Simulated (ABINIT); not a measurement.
# CdS (Hawleyite): G0W0 with and without spin-orbit coupling

Wanted: the effect of spin-orbit coupling on the quasiparticle gap of CdS (Hawleyite).

Calculated with ABINIT 10.8.3; PBE and many-body steps on it, plane waves.

**The experiments to reproduce.**

- Gap 2.42 eV: optical gap from inflexion point of photoacoustic spectrum, as-grown film; photoacoustic spectroscopy; film (as-grown chemical bath deposited film, about 0.25 um thick, deposited at 80 C) (“Study of the band--gap shift in CdS films: Influence of thermal annealing in different atmospheres”, 1995, arxiv:cond-mat/9501125).

### Step 1. Set-up

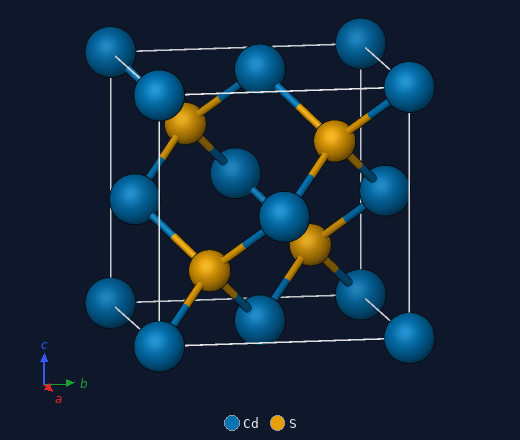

Start, viewed slightly off an axis; cadmium blue, sulfur orange. This picture shows the conventional cell, with its axes. Bonds to atoms that aren't drawn are left out. Some periodic images of atoms are drawn too.

The cell and positions come from the Crystallography Open Database and are kept as given unless a step says otherwise.

### Step 2. Empty states on the mesh, 4×4×4 mesh, 51 bands

This step: ABINIT 10.8.3; DFT, PBE, plane waves, norm-conserving pseudopotentials.

The sums over transitions need many empty states on a uniform mesh; this step solves for them.

run.abi

```
acell 3*1.0 Angstrom
rprim 
  -0.000000000000 2.916500000000 2.916500000000
  2.916500000000 -0.000000000000 2.916500000000
  2.916500000000 2.916500000000 -0.000000000000
ntypat 2
znucl 48 16
natom 2
typat 1 2
xred 
  0.000000000000 0.000000000000 0.000000000000
  0.250000000000 0.250000000000 0.250000000000
pp_dirpath "pseudos"
pseudos "Cd.upf, S.upf"
ecut 47
ngkpt 4 4 4
nshiftk 1
shiftk 0 0 0
kptopt 1
chksymbreak 0
iscf -2
irdden 1
istwfk *1
nband 51
nbdbuf 4
tolwfr 1e-09
nstep 60
prtvol 0
indata_prefix "in"
outdata_prefix "out"
tmpdata_prefix "tmp"
```

The run is started by

```
$ OMP_NUM_THREADS=1 mpirun -n 4 abinit run.abi > log
```

Numbers of over 12 decimals in the logs are rounded to 6 here.

The program printed:

```text
.Version 10.8.3 of ABINIT. v10.8.2 released Aug 2026.

 Symmetries : space group F-4 3 m (#216); Bravais cF (face-center cubic)
[... echo of the input left out ...]
== DATASET  1 ==================================================================
-   mpi_nproc: 4, omp_nthreads: 1 (-1 if OMP is not activated)

--- !DatasetInfo
iteration_state: {dtset: 1, }
dimensions: {natom: 2, nkpt: 8, mband: 51, nsppol: 1, nspinor: 1, nspden: 1, mpw: 5180, }
cutoff_energies: {ecut:  47.0, pawecutdg:  -1.0, }
[...]
1.13906    1.13906    1.13906    1.40704    1.45615    1.45615    1.49870    1.49870
   1.49870    1.51317    1.61064    1.61064    1.61064    1.64280    1.64280    1.64280
   1.66692    1.66693    1.66693
 prteigrs : prtvol=0 or 1, do not print more k-points.

== END DATASET(S) ==============================================================
================================================================================

 -outvars: echo values of variables after computation  --------
            nband          51
             nkpt           8
          spgroup         216
 [... the other variables as echoed above ...]

 Calculation completed.
```

Run time: 15 s. Hardware: 4 MPI ranks of Arm Neoverse V2, shared host; peak memory 0.31 GiB; 61 s of CPU time.

This step gave:

| Property | Result |
| --- | --- |
| gap | 1.145 eV |
| k of the valence top | 0, 0, 0 |
| k of the conduction bottom | 0, 0, 0 |
| least direct gap | 1.145 eV |
| k points computed | 8 |
| lowest point of the top converged band, above the valence top | 38.48 eV |

On this mesh the gap is 1.145 eV.

The density comes from a self-consistent run that is not shown.

### Step 3. Screening, 4×4×4 mesh, 47 bands, screening to 98 eV

The RPA dielectric matrix is built and inverted for each q.

This step: RPA screening on PBE, plane waves, norm-conserving pseudopotentials.

Changes to run.abi since step 2:

```diff
@@ -20,10 +20,11 @@
 chksymbreak 0
-iscf -2
-irdden 1
 istwfk *1
-nband 51
-nbdbuf 4
-tolwfr 1e-09
-nstep 60
-prtvol 0
+occopt 1
+irdwfk 1
+optdriver 3
+nband 47
+ecuteps 3.6
+inclvkb 0
+awtr 1
+symchi 1
 indata_prefix "in"
```

The program printed:

```text
.Version 10.8.3 of ABINIT. v10.8.2 released Aug 2026.

 Symmetries : space group F-4 3 m (#216); Bravais cF (face-center cubic)
[... echo of the input left out ...]
== DATASET  1 ==================================================================
-   mpi_nproc: 4, omp_nthreads: 1 (-1 if OMP is not activated)

--- !DatasetInfo
iteration_state: {dtset: 1, }
dimensions: {natom: 2, nkpt: 8, mband: 47, nsppol: 1, nspinor: 1, nspden: 1, mpw: 5180, }
cutoff_energies: {ecut:  47.0, pawecutdg:  -1.0, }
electrons: {nelect:   2.60000000E+01, charge:   0.00000000E+00, occopt:   1.00000000E+00, tsmear:   1.00000000E-02, }

 SCREENING: Calculation of the susceptibility and dielectric matrices

 Based on a program developped by R.W. Godby, V. Olevano, G. Onida, and L. Reining.
 Incorporated in ABINIT by V. Olevano, G.-M. Rignanese, and M. Torrent.
.Using double precision arithmetic ; gwpc =  8

[... cell and pseudopotentials left out ...]
--------------------------------------------------------------------------------

 ==== K-mesh for the wavefunctions ====
 Number of points in the irreducible wedge :     8
[... list of points left out ...]
 Together with 24 symmetry operations and time-reversal symmetry
 yields    64 points in the full Brillouin Zone.

 ==== Q-mesh for the screening function ====
 Number of points in the irreducible wedge :     8
[... list of points left out ...]
 Together with 24 symmetry operations and time-reversal symmetry
 yields    64 points in the full Brillouin Zone.

 setmesh: FFT mesh size selected  =    32x   32x   32
          total number of points  =        32768

 vcoul_init : cutoff-mode = AUXILIARY_FUNCTION
 q-points for optical limit:   1
     1)      0.000010    0.000020    0.000030

- screening: taking advantage of time-reversal symmetry
- Maximum band index for partially occupied states nbvw = 13
- Remaining bands to be divided among processors   nbcw = 34
- Number of bands treated by each node ~8

 Number of electrons calculated from density =   26.0000; Expected =   26.0000
 average of density, n =  0.077653
 r_s =    1.4541
 omega_plasma =   26.8804 [eV]

 calculating chi0 at frequencies [eV] :
  1    0.000000E+00    0.000000E+00
  2    0.000000E+00    2.688042E+01

--------------------------------------------------------------------------------
  q-point number  1        q = ( 0.000000, 0.000000, 0.000000) [r.l.u.]
--------------------------------------------------------------------------------
[... chi0 elements left out ...]
 For q-point:  0.000010 0.000020 0.000030
  dielectric constant =  11.8440
  dielectric constant without local fields =  12.6675

  Average fulfillment of the sum rule on Im[epsilon] for q-point    1 :     35.10  [%]
[... wings left out ...]
  q-point number  2        q = ( 0.250000, 0.000000, 0.000000) [r.l.u.]
--------------------------------------------------------------------------------
[... chi0 elements left out ...]
  Average fulfillment of the sum rule on Im[epsilon] for q-point    2 :     49.95  [%]

 [... 6 further q-points ...]
```

Wall time 8.6 s (4 MPI ranks); peak memory 0.71 GiB; 34 s of CPU time.

This step gave:

```
ε∞ with local fields, on this mesh, along the program's q direction : 11.84
the same without local fields                                       : 12.67
plasma frequency                                                    : 26.88 eV
plane waves in the screening matrix                                 : 113
```

Local fields lower ε∞ by 7 %. On a Γ-centred mesh this coarse the value itself is usually too large, while a short band sum pulls it down.

### Step 4. Scalar-relativistic

The self-energy is evaluated for the states that the input lists, and the levels follow from it, in one-shot runs by the linearised quasiparticle equation.

This step: G0W0 on PBE, plane waves, norm-conserving pseudopotentials.

Changes to run.abi since step 3:

```diff
@@ -23,8 +23,15 @@
 irdwfk 1
-optdriver 3
+optdriver 4
 nband 47
+gwcalctyp 0
+ecutsigx 47
+symsigma 1
+nkptgw 1
+kptgw 
+  0.0000000000 0.0000000000 0.0000000000
+bdgw 
+  11 17
 ecuteps 3.6
-inclvkb 0
-awtr 1
-symchi 1
+irdscr 1
+ppmodel 1
 indata_prefix "in"
```

The program printed:

```text
.Version 10.8.3 of ABINIT. v10.8.2 released Aug 2026.

 Symmetries : space group F-4 3 m (#216); Bravais cF (face-center cubic)
[... echo of the input left out ...]
== DATASET  1 ==================================================================
-   mpi_nproc: 4, omp_nthreads: 1 (-1 if OMP is not activated)

--- !DatasetInfo
iteration_state: {dtset: 1, }
dimensions: {natom: 2, nkpt: 8, mband: 47, nsppol: 1, nspinor: 1, nspden: 1, mpw: 5180, }
cutoff_energies: {ecut:  47.0, pawecutdg:  -1.0, }
electrons: {nelect:   2.60000000E+01, charge:   0.00000000E+00, occopt:   1.00000000E+00, tsmear:   1.00000000E-02, }

 SIGMA: Calculation of the GW corrections

 Based on a program developped by R.W. Godby, V. Olevano, G. Onida, and L. Reining.
 Incorporated in ABINIT by V. Olevano, G.-M. Rignanese, and M. Torrent.
.Using double precision arithmetic ; gwpc =  8

[... cell and pseudopotentials left out ...]
--------------------------------------------------------------------------------

 ==== K-mesh for the wavefunctions ====
 Number of points in the irreducible wedge :     8
[... list of points left out ...]
 Together with 24 symmetry operations and time-reversal symmetry
 yields    64 points in the full Brillouin Zone.

 ==== Q-mesh for screening function ====
 Number of points in the irreducible wedge :     8
[... list of points left out ...]
 Together with 24 symmetry operations and time-reversal symmetry
 yields    64 points in the full Brillouin Zone.

 vcoul_init : cutoff-mode = AUXILIARY_FUNCTION
 q-points for optical limit:   1
     1)      0.000010    0.000020    0.000030
 setmesh: FFT mesh size selected  =    50x   50x   50
          total number of points  =       125000

 Number of electrons calculated from density =   26.0000; Expected =   26.0000
 average of density, n =  0.077653
 r_s =    1.4541
 omega_plasma =   26.8804 [eV]

 === KS Band Gaps ===
  >>>> For spin  1
   Minimum direct gap =   1.1447 [eV], located at k-point      :   0.0000  0.0000  0.0000
   Fundamental gap    =   1.1447 [eV], Top of valence bands at :   0.0000  0.0000  0.0000
                                       Bottom of conduction at :   0.0000  0.0000  0.0000
 SIGMA fundamental parameters:
 PLASMON POLE MODEL  1
 number of plane-waves for SigmaX                 5065
 number of plane-waves for SigmaC and W            113
 number of plane-waves for wavefunctions          5065
 number of bands                                    47
 number of independent spin polarizations            1
 number of spinorial components                      1
 number of k-points in IBZ                           8
 number of q-points in IBZ                           8
 number of symmetry operations                      24
 number of k-points in BZ                           64
 number of q-points in BZ                           64
 number of frequencies for dSigma/dE                 9
 frequency step for dSigma/dE [eV]                0.25
 number of omega for Sigma on real axis              0
 max omega for Sigma on real axis  [eV]           0.00
 zcut for avoiding poles [eV]                     0.10

 EPSILON^-1 parameters (SCR file):
 dimension of the eps^-1 matrix on file            113
 dimension of the eps^-1 matrix used               113
 number of plane-waves for wavefunctions          5065
 number of bands                                    47
 number of q-points in IBZ                           8
 number of frequencies                               2
 number of real frequencies                          1
 number of imag frequencies                          1

 matrix elements of self-energy operator (all in [eV])

 Perturbative Calculation

--- !SelfEnergy_ee
iteration_state: {dtset: 1, }
kpoint     : [   0.000,    0.000,    0.000, ]
spin       : 1
KS_gap     :    1.145
QP_gap     :    2.040
Delta_QP_KS:    0.896
data: !SigmaeeData |
     Band     E0 <VxcDFT>   SigX SigC(E0)      Z dSigC/dE  Sig(E)    E-E0       E
       11   4.366 -15.389 -18.420   2.597   0.786  -0.272 -15.730  -0.341   4.025
       12   4.366 -15.389 -18.420   2.597   0.786  -0.272 -15.730  -0.341   4.025
       13   4.366 -15.389 -18.420   2.597   0.786  -0.272 -15.730  -0.341   4.025
       14   5.511 -10.636  -6.668  -3.289   0.817  -0.224 -10.082   0.555   6.066
       15  10.897 -10.642  -5.801  -3.824   0.815  -0.227  -9.814   0.829  11.726
       16  10.897 -10.642  -5.801  -3.824   0.815  -0.227  -9.814   0.829  11.726
       17  10.897 -10.642  -5.801  -3.824   0.815  -0.227  -9.814   0.829  11.726

== END DATASET(S) ==============================================================
================================================================================

 -outvars: echo values of variables after computation  --------
           etotal      0.0000000000E+00
            nband          47
             nkpt           8
          spgroup         216
 [... the other variables as echoed above ...]

 Calculation completed.
```

Wall time 3 s (4 MPI ranks); peak memory 0.23 GiB; 12 s of CPU time.

This step gave:

| Item | Value |
| --- | --- |
| G0W0 gap on the points computed | 2.041 eV |
| starting gap on the mesh | 1.145 eV |
| k of the valence top | 0, 0, 0 |
| k of the conduction bottom | 0, 0, 0 |
| Z at the valence top | 0.786 |
| Z at the conduction bottom | 0.817 |
| least direct G0W0 gap on the computed points | 2.041 eV |

The gap on the mesh goes from 1.14 eV to 2.04 eV, a correction of +0.90 eV.

### Step 5. Empty states on the mesh, 4×4×4 mesh, 102 bands

This step: DFT, PBE with spin-orbit coupling, plane waves, norm-conserving pseudopotentials.

Changes to run.abi since step 4:

```diff
@@ -15,2 +15,3 @@
 ecut 47
+nspinor 2
 ngkpt 4 4 4
@@ -20,18 +21,10 @@
 chksymbreak 0
+iscf -2
+irdden 1
 istwfk *1
-occopt 1
-irdwfk 1
-optdriver 4
-nband 47
-gwcalctyp 0
-ecutsigx 47
-symsigma 1
-nkptgw 1
-kptgw 
-  0.0000000000 0.0000000000 0.0000000000
-bdgw 
-  11 17
-ecuteps 3.6
-irdscr 1
-ppmodel 1
+nband 102
+nbdbuf 8
+tolwfr 1e-09
+nstep 60
+prtvol 0
 indata_prefix "in"
```

The program printed:

```text
.Version 10.8.3 of ABINIT. v10.8.2 released Aug 2026.

 Symmetries : space group F-4 3 m (#216); Bravais cF (face-center cubic)
[... echo of the input left out ...]
== DATASET  1 ==================================================================
-   mpi_nproc: 4, omp_nthreads: 1 (-1 if OMP is not activated)

--- !DatasetInfo
iteration_state: {dtset: 1, }
dimensions: {natom: 2, nkpt: 8, mband: 102, nsppol: 1, nspinor: 2, nspden: 1, mpw: 5180, }
cutoff_energies: {ecut:  47.0, pawecutdg:  -1.0, }
[...]
1.49948    1.49948    1.51300    1.51300    1.61033    1.61033    1.61033    1.61033
   1.61164    1.61164    1.64274    1.64274    1.64274    1.64274    1.64274    1.64274
   1.66574    1.66576    1.66731    1.66731    1.66731    1.66735
 prteigrs : prtvol=0 or 1, do not print more k-points.

== END DATASET(S) ==============================================================
================================================================================

 -outvars: echo values of variables after computation  --------
            nband         102
             nkpt           8
          spgroup         216
 [... the other variables as echoed above ...]

 Calculation completed.
```

It took 83 s on 4 MPI ranks; peak memory 0.46 GiB.

This step gave:

```
gap                                                           : 1.129 eV
k of the valence top                                          : 0, 0, 0
k of the conduction bottom                                    : 0, 0, 0
least direct gap                                              : 1.129 eV
k points computed                                             : 8
lowest point of the top converged band, above the valence top : 38.46 eV
```

On this mesh the gap is 1.129 eV.

The density comes from a self-consistent run that is not shown, made with spin-orbit coupling and fully relativistic files.

### Step 6. Screening, 4×4×4 mesh, 94 bands, screening to 98 eV

This step: RPA screening on PBE with spin-orbit coupling, plane waves, norm-conserving pseudopotentials.

Changes to run.abi since step 5:

```diff
@@ -21,10 +21,11 @@
 chksymbreak 0
-iscf -2
-irdden 1
 istwfk *1
-nband 102
-nbdbuf 8
-tolwfr 1e-09
-nstep 60
-prtvol 0
+occopt 1
+irdwfk 1
+optdriver 3
+nband 94
+ecuteps 3.6
+inclvkb 0
+awtr 1
+symchi 1
 indata_prefix "in"
```

The program printed:

```text
.Version 10.8.3 of ABINIT. v10.8.2 released Aug 2026.

 Symmetries : space group F-4 3 m (#216); Bravais cF (face-center cubic)
[... echo of the input left out ...]
== DATASET  1 ==================================================================
-   mpi_nproc: 4, omp_nthreads: 1 (-1 if OMP is not activated)

--- !DatasetInfo
iteration_state: {dtset: 1, }
dimensions: {natom: 2, nkpt: 8, mband: 94, nsppol: 1, nspinor: 2, nspden: 1, mpw: 5180, }
cutoff_energies: {ecut:  47.0, pawecutdg:  -1.0, }
electrons: {nelect:   2.60000000E+01, charge:   0.00000000E+00, occopt:   1.00000000E+00, tsmear:   1.00000000E-02, }

 SCREENING: Calculation of the susceptibility and dielectric matrices

 Based on a program developped by R.W. Godby, V. Olevano, G. Onida, and L. Reining.
 Incorporated in ABINIT by V. Olevano, G.-M. Rignanese, and M. Torrent.
.Using double precision arithmetic ; gwpc =  8

[... cell and pseudopotentials left out ...]
--------------------------------------------------------------------------------

 ==== K-mesh for the wavefunctions ====
 Number of points in the irreducible wedge :     8
[... list of points left out ...]
 Together with 24 symmetry operations and time-reversal symmetry
 yields    64 points in the full Brillouin Zone.

 ==== Q-mesh for the screening function ====
 Number of points in the irreducible wedge :     8
[... list of points left out ...]
 Together with 24 symmetry operations and time-reversal symmetry
 yields    64 points in the full Brillouin Zone.

 setmesh: FFT mesh size selected  =    32x   32x   32
          total number of points  =        32768

 vcoul_init : cutoff-mode = AUXILIARY_FUNCTION
 q-points for optical limit:   1
     1)      0.000010    0.000020    0.000030

- screening: taking advantage of time-reversal symmetry
- Maximum band index for partially occupied states nbvw = 26
- Remaining bands to be divided among processors   nbcw = 68
- Number of bands treated by each node ~17

 Number of electrons calculated from density =   26.0000; Expected =   26.0000
 average of density, n =  0.077653
 r_s =    1.4541
 omega_plasma =   26.8804 [eV]

 calculating chi0 at frequencies [eV] :
  1    0.000000E+00    0.000000E+00
  2    0.000000E+00    2.688042E+01

--------------------------------------------------------------------------------
  q-point number  1        q = ( 0.000000, 0.000000, 0.000000) [r.l.u.]
--------------------------------------------------------------------------------
[... chi0 elements left out ...]
 For q-point:  0.000010 0.000020 0.000030
  dielectric constant =  11.8652
  dielectric constant without local fields =  12.6886

  Average fulfillment of the sum rule on Im[epsilon] for q-point    1 :     35.13  [%]
[... wings left out ...]
  q-point number  2        q = ( 0.250000, 0.000000, 0.000000) [r.l.u.]
--------------------------------------------------------------------------------
[... chi0 elements left out ...]
  Average fulfillment of the sum rule on Im[epsilon] for q-point    2 :     50.22  [%]

 [... 6 further q-points ...]
```

Wall time 77 s (4 MPI ranks); peak memory 1.9 GiB.

Numbers from this step:

```yaml
eps_infinity_with_local_fields_on_this_mesh_along_the_program_s_q_direction: 11.87
the_same_without_local_fields: 12.69
plasma_frequency: 26.88 eV
plane_waves_in_the_screening_matrix: 113
```

(Continued in part 2 of 2.)

[Paths, hosts, dates, memory and timing lines, banners, echoed tables and standing remarks are left out of the program output.]

[Logs are printed without paths, hosts, clocks, repeated set-up lines and the standing remarks that a program may print on its own settings, such as how far it seeks lower states.]

[Runs of the session that timed out or met a known fault of the program may be left out.]

[Hosts, paths, dates, database ids (printed as entryN), source tags and the programs' standing remarks are cut or masked in the printed files.]

[G0W0 gaps are taken among the corrected bands and points alone; a level outside them can change the order at an edge.]

[Where the unnamed code stands beside ABINIT at settings called matched, ABINIT's density can come from a denser mesh and the files from another edition; pairs whose starting gaps differed by over 0.03 eV were left out, so agreement reads better than it is.]
